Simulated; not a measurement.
# AlH₃ (singlet): correlated methods under varied settings

What do other methods and options give for AlH₃ (singlet) at this geometry, and how long do they take?

The runs use an electronic-structure code, Gaussian basis; the settings change from run to run.

28 further runs of the same task are left out: 6 for a known fault of the program, 8 that didn't finish, 14 set aside as unsound or not needed.

## (1) What is computed

The geometry is a PBE0/def2-TZVP stationary point (not a proven minimum) of the parent state, kept for this charge and spin.

4 atoms, charge 0, spin multiplicity 1.

Atoms are counted from 1 here; the program's logs count them from 0.

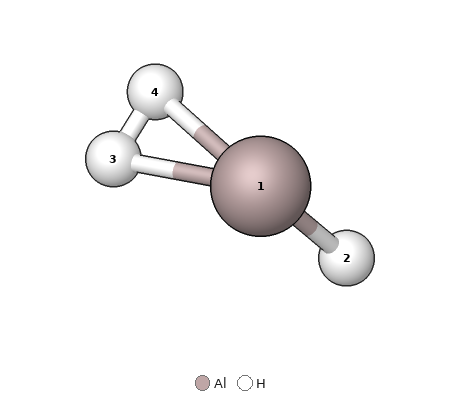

The geometry (aluminium light grey, hydrogen white); atoms are numbered from 1 in the order of the file.

As a file:

```xyz
4

Al    0.0000    0.0744   -0.0956
H     0.0000   -1.3724   -0.7540
H     0.4207   -0.3098    1.6570
H    -0.4207   -0.3098    1.6570
```

## (2) CASSCF(8,7)/6-31G*

in.yaml

```yaml
crystal:
  periodic: [false, false, false]
  atoms:
    - {symbol: Al, position_ang: [0.000000, 0.074413, -0.095633]}
    - {symbol: H, position_ang: [0.000000, -1.372409, -0.753982]}
    - {symbol: H, position_ang: [0.420650, -0.309773, 1.656991]}
    - {symbol: H, position_ang: [-0.420650, -0.309773, 1.656991]}
basis:
  gaussian: {orbitals: "6-31G*"}
hamiltonian: {pseudopotentials: {relativity: none}}
correlation: {active_space: {window: {electrons: 8, orbitals: 7}}}
```

On the command line:

```bash
> dft run in.yaml --threads 1 --pin off --events-out ev --progress --plain --max-ram 2393MiB
```

The log of the run:

```text
Functional definition: HF
  name "HF"
  cite "Fock, Z. Phys. 61, 126 (1930) doi:10.1007/BF01340294"
  parent pbe
  exchange = exact_x
  correlation = 0
261 factors; integrals over basis functions are off by at most 8.8e-4 eV
mean field evaluation 1: about -6625.4637 eV, gradient 1.0e1 eV
mean field evaluation 2: about -6625.4652 eV, gradient 1.0e1 eV
mean field evaluation 4: about -6626.0283 eV, gradient 4.5e-1 eV
mean field evaluation 8: about -6626.0302 eV, gradient 7.3e-7 eV
mean field -6626.03020875 eV, -243.5021188869 hartree, gradient 1.2e-6 eV, S^2 0.000000; 0 other end points of the search recorded, 0 dependent functions left out
reference -6626.03020875 eV, -243.5021188869 hartree; 8, 8 occupied and 17, 17 virtual orbitals, 261 factors
state -6627.55540483 eV, -243.5581688092 hartree
Total energy: -6627.55540483 eV, -243.5581688092 hartree
```

Run time: 1.2 s. Hardware: 1 thread of Arm Neoverse V2, shared host.

From the report: 1,225 determinants; active occupations 2.00, 1.98, 1.97, 1.88, 0.12, 0.03, 0.02.

## (3) CCSD(T) on RHF/cc-pVTZ

Edit in.yaml of step 2 so:

```diff
@@ -8,4 +8,5 @@
 basis:
-  gaussian: {orbitals: "6-31G*"}
-hamiltonian: {pseudopotentials: {relativity: none}}
-correlation: {active_space: {window: {electrons: 8, orbitals: 7}}}
+  gaussian: {orbitals: cc-pVTZ, fitting: {mean_field: def2-universal-jkfit}}
+magnetization: {spin_polarized: false}
+correlation: {method: ccsd_t, electrons: valence}
+scf: {lower_state_search: off}
```

Launched as before.

The log of the run:

```text
Functional definition: HF
  name "HF"
  cite "Fock, Z. Phys. 61, 126 (1930) doi:10.1007/BF01340294"
  parent pbe
  exchange = exact_x
  correlation = 0
these checks for a lower state are left out or cut short: stability, starts, cluster_reference, orbital_swaps, neighbouring_geometries, increment
182 factors; integrals over basis functions are off by at most 1.2e0 eV
mean field evaluation 1: about -6626.4151 eV, gradient 1.0e1 eV
mean field evaluation 2: about -6627.0032 eV, gradient 2.5e0 eV
mean field evaluation 4: about -6627.0527 eV, gradient 1.6e-1 eV
mean field -6627.05307000 eV, -243.5397083445 hartree, gradient 9.4e-7 eV, S^2 0.000000; 0 other end points of the search recorded, 0 dependent functions left out
5 core orbitals not correlated: weight in the atoms' cores, before any rotation towards them, 1.000 or more for the frozen orbitals, at most 0.000 for the correlated occupied ones
reference -6627.05307000 eV, -243.5397083445 hartree; 3, 3 occupied and 68, 68 virtual orbitals, 182 factors
second order -2.74234978 eV of doubles, -0.00000000 eV of singles
cycle   1  -3.26509128 eV  change   -5.2e-1 eV  update   7.0e-2
cycle   2  -3.52203140 eV  change   -2.6e-1 eV  update   3.3e-2
cycle   3  -3.53863797 eV  change   -1.7e-2 eV  update   1.2e-2
cycle   4  -3.54035026 eV  change   -1.7e-3 eV  update   5.0e-3
cycle   5  -3.53976462 eV  change    5.9e-4 eV  update   2.1e-3
cycle   6  -3.53999639 eV  change   -2.3e-4 eV  update   6.8e-4
cycle   7  -3.54034565 eV  change   -3.5e-4 eV  update   2.3e-4
cycle   8  -3.54037454 eV  change   -2.9e-5 eV  update   8.1e-5
cycle   9  -3.54032925 eV  change    4.5e-5 eV  update   2.4e-5
cycle  10  -3.54033483 eV  change   -5.6e-6 eV  update   8.0e-6
cycle  11  -3.54033541 eV  change   -5.9e-7 eV  update   2.7e-6
perturbative correction -0.07574370 eV, -0.0027835297 hartree
Total energy: -6630.66914911 eV, -243.6725968010 hartree
Checks for a lower state left out: stability, starts, cluster_reference, orbital_swaps, neighbouring_geometries, increment
```

It took 0.3 s on 1 thread of Arm Neoverse V2, shared host.

From the report: correlation -3.6161 eV; T1 0.015; largest double amplitude 0.13.

## (4) CCSD(T) on UHF/def2-SVP

in.yaml

```yaml
crystal:
  periodic: [false, false, false]
  atoms:
    - {symbol: Al, position_ang: [0.000000, 0.074413, -0.095633]}
    - {symbol: H, position_ang: [0.000000, -1.372409, -0.753982]}
    - {symbol: H, position_ang: [0.420650, -0.309773, 1.656991]}
    - {symbol: H, position_ang: [-0.420650, -0.309773, 1.656991]}
basis:
  gaussian: {orbitals: def2-SVP}
magnetization: {spin_polarized: true, initial_magnetization: 0}
correlation: {method: ccsd_t, electrons: outside_noble_gas, diis_vectors: 4}
accuracy: high
output: {forces: true}
```

Launched as before.

The log of the run:

```text
Functional definition: HF
  name "HF"
  cite "Fock, Z. Phys. 61, 126 (1930) doi:10.1007/BF01340294"
  parent pbe
  exchange = exact_x
  correlation = 0
640 factors; integrals over basis functions are off by at most 3.7e-9 eV
mean field evaluation 1: about -6623.9169 eV, gradient 7.3e0 eV
mean field evaluation 2: about -6623.9181 eV, gradient 7.3e0 eV
mean field evaluation 4: about -6624.5192 eV, gradient 3.5e-1 eV
mean field evaluation 8: about -6624.5218 eV, gradient 4.1e-7 eV
mean field evaluation 16: about -6624.8568 eV, gradient 3.7e-3 eV
mean field evaluation 32: about -6624.5218 eV, gradient 4.4e-5 eV
mean field evaluation 64: about -6624.8241 eV, gradient 1.3e0 eV
mean field evaluation 96: about -6624.8069 eV, gradient 1.3e0 eV
mean field evaluation 128: about -6624.8563 eV, gradient 8.9e-2 eV
mean field evaluation 160: about -6621.0409 eV, gradient 1.3e-2 eV
mean field evaluation 192: about -6624.0682 eV, gradient 2.3e0 eV
mean field -6624.85670651 eV, -243.4589934752 hartree, gradient 3.5e-8 eV, S^2 0.697343; 10 other end points of the search recorded, 0 dependent functions left out
determinant -6624.85670651 eV, -243.4589934752 hartree, with singles and doubles -6627.47560104 eV, -243.5552360738 hartree
determinant -6624.19452435 eV, -243.4346587297 hartree, with singles and doubles -6626.94789642 eV, -243.5358432867 hartree
determinant -6624.85670651 eV, -243.4589934752 hartree, with singles and doubles -6627.53250357 eV, -243.5573272033 hartree
determinant -6624.19452435 eV, -243.4346587297 hartree, with singles and doubles -6626.98058987 eV, -243.5370447491 hartree
determinant -6624.52182917 eV, -243.4466869597 hartree, with singles and doubles -6627.54741540 eV, -243.5578752030 hartree
5 core orbitals not correlated: weight in the atoms' cores, before any rotation towards them, 1.000 or more for the frozen orbitals, at most 0.000 for the correlated occupied ones
reference -6624.85670651 eV, -243.4589934752 hartree; 3, 3 occupied and 25, 25 virtual orbitals, 640 factors
second order -1.92545209 eV of doubles, -0.00000000 eV of singles
cycle   1  -2.67579769 eV  change   -6.3e-7 eV  update   3.2e-6
cycle   2  -2.67579733 eV  change    3.6e-7 eV  update   2.0e-6
cycle   3  -2.67579688 eV  change    4.4e-7 eV  update   8.3e-7
cycle   4  -2.67579676 eV  change    1.2e-7 eV  update   3.1e-7
cycle   5  -2.67579677 eV  change   -1.5e-8 eV  update   2.1e-7
cycle   6  -2.67579680 eV  change   -2.6e-8 eV  update   2.0e-7
cycle   7  -2.67579685 eV  change   -5.2e-8 eV  update   1.9e-7
cycle   8  -2.67579692 eV  change   -6.8e-8 eV  update   1.6e-7
cycle   9  -2.67579696 eV  change   -3.4e-8 eV  update   1.3e-7
cycle  10  -2.67579714 eV  change   -1.9e-7 eV  update   1.3e-7
cycle  11  -2.67579731 eV  change   -1.7e-7 eV  update   9.6e-8
cycle  12  -2.67579746 eV  change   -1.5e-7 eV  update   7.7e-8
cycle  13  -2.67579757 eV  change   -1.1e-7 eV  update   5.5e-8
cycle  14  -2.67579765 eV  change   -7.4e-8 eV  update   4.0e-8
cycle  15  -2.67579770 eV  change   -5.5e-8 eV  update   2.8e-8
cycle  16  -2.67579774 eV  change   -4.3e-8 eV  update   1.8e-8
cycle  17  -2.67579774 eV  change  -5.0e-10 eV  update   7.2e-9
cycle  18  -2.67579774 eV  change    2.6e-9 eV  update   4.9e-9
cycle  19  -2.67579774 eV  change  -9.4e-11 eV  update   3.3e-9
cycle  20  -2.67579774 eV  change   3.5e-10 eV  update   2.9e-9
cycle  21  -2.67579774 eV  change    1.5e-9 eV  update   2.6e-9
cycle  22  -2.67579774 eV  change    2.2e-9 eV  update   2.1e-9
cycle  23  -2.67579773 eV  change    3.7e-9 eV  update   1.8e-9
cycle  24  -2.67579773 eV  change    3.9e-9 eV  update   1.3e-9
cycle  25  -2.67579773 eV  change    1.5e-9 eV  update  7.6e-10
cycle  26  -2.67579773 eV  change    1.3e-9 eV  update  5.1e-10
cycle  27  -2.67579773 eV  change   4.1e-10 eV  update  3.1e-10
perturbative correction -0.04758357 eV, -0.0017486641 hartree
the calculation of the forces begins
Total energy: -6627.58008781 eV, -243.5590758920 hartree
Atom 0 at     0.000000     0.074413    -0.095633 Å, force     0.000000     2.189635    -3.050501 eV/Å
Atom 1 at     0.000000    -1.372409    -0.753982 Å, force    -0.000000    -0.872872     0.528098 eV/Å
Atom 2 at     0.420650    -0.309773     1.656991 Å, force    -2.406199    -0.658381     1.261201 eV/Å
Atom 3 at    -0.420650    -0.309773     1.656991 Å, force     2.406199    -0.658381     1.261201 eV/Å
Dipole moment:    -0.000000    -0.322530     0.628307 e Å
```

Run time: 2.7 s. Hardware: 1 thread of Arm Neoverse V2, shared host.

From the report: ⟨S²⟩ of the determinant 0.697 (pure singlet: 0.00); correlation -2.7234 eV; T1 0.112; largest double amplitude 0.13. The determinant is far from a pure spin state, so its energy mixes those of several spin states (harmless only where they are near-degenerate, as at dissociation).

## (5) CISD/6-31G*

in.yaml

```yaml
crystal:
  periodic: [false, false, false]
  atoms:
    - {symbol: Al, position_ang: [0.000000, 0.074413, -0.095633]}
    - {symbol: H, position_ang: [0.000000, -1.372409, -0.753982]}
    - {symbol: H, position_ang: [0.420650, -0.309773, 1.656991]}
    - {symbol: H, position_ang: [-0.420650, -0.309773, 1.656991]}
basis:
  gaussian: {orbitals: "6-31G*"}
correlation: {active_space: {ras: {orbitals: [3, 0, 17], electrons: 6, max_holes: 2, max_particles: 2}, fixed_orbitals: true}}
scf: {lower_state_search: full}
```

The command is unchanged.

The log of the run:

```text
Functional definition: HF
  name "HF"
  cite "Fock, Z. Phys. 61, 126 (1930) doi:10.1007/BF01340294"
  parent pbe
  exchange = exact_x
  correlation = 0
261 factors; integrals over basis functions are off by at most 8.8e-4 eV
mean field evaluation 1: about -6625.4637 eV, gradient 1.0e1 eV
mean field evaluation 2: about -6625.4652 eV, gradient 1.0e1 eV
mean field evaluation 4: about -6626.0283 eV, gradient 4.5e-1 eV
mean field evaluation 8: about -6626.0302 eV, gradient 7.3e-7 eV
mean field -6626.03020875 eV, -243.5021188869 hartree, gradient 1.2e-6 eV, S^2 0.000000; 0 other end points of the search recorded, 0 dependent functions left out
reference -6626.03020875 eV, -243.5021188869 hartree; 8, 8 occupied and 17, 17 virtual orbitals, 261 factors
state -6628.41226493 eV, -243.5896578371 hartree
Total energy: -6628.41226493 eV, -243.5896578371 hartree
```

Wall time 0.33 s (1 thread of Arm Neoverse V2, shared host).

From the report: 1,900 determinants.

## (6) CCSDT(Q)/B on UHF/6-31G

in.yaml

```yaml
crystal:
  periodic: [false, false, false]
  atoms:
    - {symbol: Al, position_ang: [0.000000, 0.074413, -0.095633]}
    - {symbol: H, position_ang: [0.000000, -1.372409, -0.753982]}
    - {symbol: H, position_ang: [0.420650, -0.309773, 1.656991]}
    - {symbol: H, position_ang: [-0.420650, -0.309773, 1.656991]}
basis:
  gaussian: {orbitals: 6-31G}
magnetization: {spin_polarized: true, initial_magnetization: 0}
correlation: {method: ccsdt_q_b, electrons: outside_noble_gas, diis_vectors: 12}
output: {forces: true}
```

The command is unchanged.

The log of the run:

```text
Functional definition: HF
  name "HF"
  cite "Fock, Z. Phys. 61, 126 (1930) doi:10.1007/BF01340294"
  parent pbe
  exchange = exact_x
  correlation = 0
404 factors; integrals over basis functions are off by at most 1.2e-7 eV
mean field evaluation 1: about -6624.9721 eV, gradient 6.8e0 eV
mean field evaluation 2: about -6624.9732 eV, gradient 6.7e0 eV
mean field evaluation 4: about -6625.4837 eV, gradient 2.3e-1 eV
mean field evaluation 8: about -6625.4843 eV, gradient 2.3e-6 eV
mean field evaluation 16: about -6625.7761 eV, gradient 4.3e-3 eV
mean field evaluation 32: about -6625.4843 eV, gradient 7.6e-6 eV
mean field evaluation 64: about -6625.1444 eV, gradient 2.7e-2 eV
mean field evaluation 96: about -6625.4711 eV, gradient 8.8e-1 eV
mean field evaluation 128: about -6625.1441 eV, gradient 9.3e-2 eV
mean field evaluation 160: about -6622.1025 eV, gradient 8.4e-2 eV
mean field evaluation 192: about -6625.4843 eV, gradient 4.6e-4 eV
mean field evaluation 224: about -6622.0868 eV, gradient 4.3e-2 eV
mean field -6625.77606276 eV, -243.4927791939 hartree, gradient 3.0e-6 eV, S^2 0.672629; 9 other end points of the search recorded, 0 dependent functions left out
determinant -6625.77606276 eV, -243.4927791939 hartree, with singles and doubles -6627.45118159 eV, -243.5543386757 hartree
determinant -6625.14436841 eV, -243.4695648550 hartree, with singles and doubles -6627.09651912 eV, -243.5413050703 hartree
determinant -6625.77606276 eV, -243.4927791939 hartree, with singles and doubles -6627.47421003 eV, -243.5551849553 hartree
determinant -6625.14436841 eV, -243.4695648550 hartree, with singles and doubles -6627.13773132 eV, -243.5428195905 hartree
determinant -6625.48433513 eV, -243.4820584013 hartree, with singles and doubles -6627.48072245 eV, -243.5554242822 hartree
determinant -6625.48433513 eV, -243.4820584013 hartree, with singles and doubles -6627.48108983 eV, -243.5554377831 hartree
5 core orbitals not correlated: weight in the atoms' cores, before any rotation towards them, 1.000 or more for the frozen orbitals, at most 0.000 for the correlated occupied ones
reference -6625.77606276 eV, -243.4927791939 hartree; 3, 3 occupied and 11, 11 virtual orbitals, 404 factors
second order -1.12480056 eV of doubles, -0.00000000 eV of singles
cycle   1  -1.46044012 eV  change   -3.4e-1 eV  update   5.7e-2
cycle   2  -1.67747641 eV  change   -2.2e-1 eV  update   3.0e-2
cycle   3  -1.69795762 eV  change   -2.0e-2 eV  update   1.2e-2
cycle   4  -1.70434684 eV  change   -6.4e-3 eV  update   6.1e-3
cycle   5  -1.70570024 eV  change   -1.4e-3 eV  update   3.8e-3
cycle   6  -1.70606423 eV  change   -3.6e-4 eV  update   2.9e-3
cycle   7  -1.70712320 eV  change   -1.1e-3 eV  update   2.6e-3
cycle   8  -1.70744651 eV  change   -3.2e-4 eV  update   2.5e-3
cycle   9  -1.70758409 eV  change   -1.4e-4 eV  update   2.4e-3
cycle  10  -1.71079032 eV  change   -3.2e-3 eV  update   2.3e-3
cycle  11  -1.71445350 eV  change   -3.7e-3 eV  update   2.2e-3
cycle  12  -1.71521605 eV  change   -7.6e-4 eV  update   2.6e-3
cycle  13  -1.72290360 eV  change   -7.7e-3 eV  update   3.7e-3
cycle  14  -1.72039286 eV  change    2.5e-3 eV  update   1.2e-2
cycle  15  -1.72719623 eV  change   -6.8e-3 eV  update   2.1e-3
cycle  16  -1.72548841 eV  change    1.7e-3 eV  update   1.1e-2
cycle  17  -1.72662746 eV  change   -1.1e-3 eV  update   3.5e-3
cycle  18  -1.72720740 eV  change   -5.8e-4 eV  update   2.5e-4
cycle  19  -1.72707708 eV  change    1.3e-4 eV  update   8.1e-4
cycle  20  -1.72713835 eV  change   -6.1e-5 eV  update   2.5e-4
cycle  21  -1.72709581 eV  change    4.3e-5 eV  update   1.9e-4
cycle  22  -1.72708916 eV  change    6.6e-6 eV  update   5.1e-5
cycle  23  -1.72708441 eV  change    4.8e-6 eV  update   5.2e-5
cycle  24  -1.72708445 eV  change   -4.0e-8 eV  update   1.8e-5
cycle  25  -1.72708378 eV  change    6.7e-7 eV  update   1.2e-6
cycle  26  -1.72708369 eV  change    9.2e-8 eV  update   1.6e-6
cycle  27  -1.72708375 eV  change   -5.9e-8 eV  update   8.6e-8
perturbative correction -0.00144850 eV, -0.0000532315 hartree
the calculation of the forces begins
Total energy: -6627.50459501 eV, -243.5563015826 hartree
Atom 0 at     0.000000     0.074413    -0.095633 Å, force     0.000000     2.941919    -3.516866 eV/Å
Atom 1 at     0.000000    -1.372409    -0.753982 Å, force    -0.000000    -1.502624     0.171424 eV/Å
Atom 2 at     0.420650    -0.309773     1.656991 Å, force    -2.708372    -0.719647     1.672721 eV/Å
Atom 3 at    -0.420650    -0.309773     1.656991 Å, force     2.708372    -0.719647     1.672721 eV/Å
Dipole moment:     0.000000    -0.370606     0.594564 e Å
```

Run time: 5.5 s. Hardware: 1 thread of Arm Neoverse V2, shared host.

From the report: ⟨S²⟩ of the determinant 0.673 (pure singlet: 0.00); correlation -1.7285 eV; T1 0.148; largest double amplitude 0.20. The determinant is far from a pure spin state, so its energy mixes those of several spin states (harmless only where they are near-degenerate, as at dissociation).

## (7) CCSDT(Q) on RHF/def2-SVP

in.yaml

```yaml
crystal:
  periodic: [false, false, false]
  atoms:
    - {symbol: Al, position_ang: [0.000000, 0.074413, -0.095633]}
    - {symbol: H, position_ang: [0.000000, -1.372409, -0.753982]}
    - {symbol: H, position_ang: [0.420650, -0.309773, 1.656991]}
    - {symbol: H, position_ang: [-0.420650, -0.309773, 1.656991]}
basis:
  gaussian: {orbitals: def2-SVP}
magnetization: {spin_polarized: false}
correlation: {method: ccsdt_q, electrons: outside_noble_gas, diis_vectors: 12}
scf: {lower_state_search: off}
```

Launched as before.

The log of the run:

```text
Functional definition: HF
  name "HF"
  cite "Fock, Z. Phys. 61, 126 (1930) doi:10.1007/BF01340294"
  parent pbe
  exchange = exact_x
  correlation = 0
these checks for a lower state are left out or cut short: stability, starts, cluster_reference, orbital_swaps, neighbouring_geometries, increment
549 factors; integrals over basis functions are off by at most 1.8e-7 eV
mean field evaluation 1: about -6623.9166 eV, gradient 1.0e1 eV
mean field evaluation 2: about -6623.9180 eV, gradient 1.0e1 eV
mean field evaluation 4: about -6624.5193 eV, gradient 4.9e-1 eV
mean field evaluation 8: about -6624.5218 eV, gradient 2.9e-6 eV
mean field -6624.52182914 eV, -243.4466869587 hartree, gradient 1.2e-6 eV, S^2 0.000000; 0 other end points of the search recorded, 0 dependent functions left out
5 core orbitals not correlated: weight in the atoms' cores, before any rotation towards them, 1.000 or more for the frozen orbitals, at most 0.000 for the correlated occupied ones
reference -6624.52182914 eV, -243.4466869587 hartree; 3, 3 occupied and 25, 25 virtual orbitals, 549 factors
second order -2.23382006 eV of doubles, -0.00000000 eV of singles
cycle   1  -2.74827029 eV  change   -5.1e-1 eV  update   7.2e-2
cycle   2  -3.06432928 eV  change   -3.2e-1 eV  update   3.7e-2
cycle   3  -3.07932142 eV  change   -1.5e-2 eV  update   1.4e-2
cycle   4  -3.08471353 eV  change   -5.4e-3 eV  update   7.0e-3
cycle   5  -3.08492818 eV  change   -2.1e-4 eV  update   3.7e-3
cycle   6  -3.08547369 eV  change   -5.5e-4 eV  update   1.6e-3
cycle   7  -3.08651605 eV  change   -1.0e-3 eV  update   7.0e-4
cycle   8  -3.08665833 eV  change   -1.4e-4 eV  update   2.6e-4
cycle   9  -3.08649926 eV  change    1.6e-4 eV  update   1.1e-4
cycle  10  -3.08648015 eV  change    1.9e-5 eV  update   4.4e-5
cycle  11  -3.08651246 eV  change   -3.2e-5 eV  update   1.4e-5
cycle  12  -3.08651068 eV  change    1.8e-6 eV  update   5.1e-6
cycle  13  -3.08650757 eV  change    3.1e-6 eV  update   1.9e-6
cycle  14  -3.08650896 eV  change   -1.4e-6 eV  update   6.9e-7
cycle  15  -3.08650878 eV  change    1.8e-7 eV  update   2.5e-7
perturbative correction -0.00175940 eV, -0.0000646567 hartree
Total energy: -6627.61009731 eV, -243.5601787208 hartree
Checks for a lower state left out: stability, starts, cluster_reference, orbital_swaps, neighbouring_geometries, increment
```

It took 0.63 s on 1 thread of Arm Neoverse V2, shared host.

From the report: correlation -3.0883 eV; T1 0.016; largest double amplitude 0.16.

(Continued in part 2 of 2.)
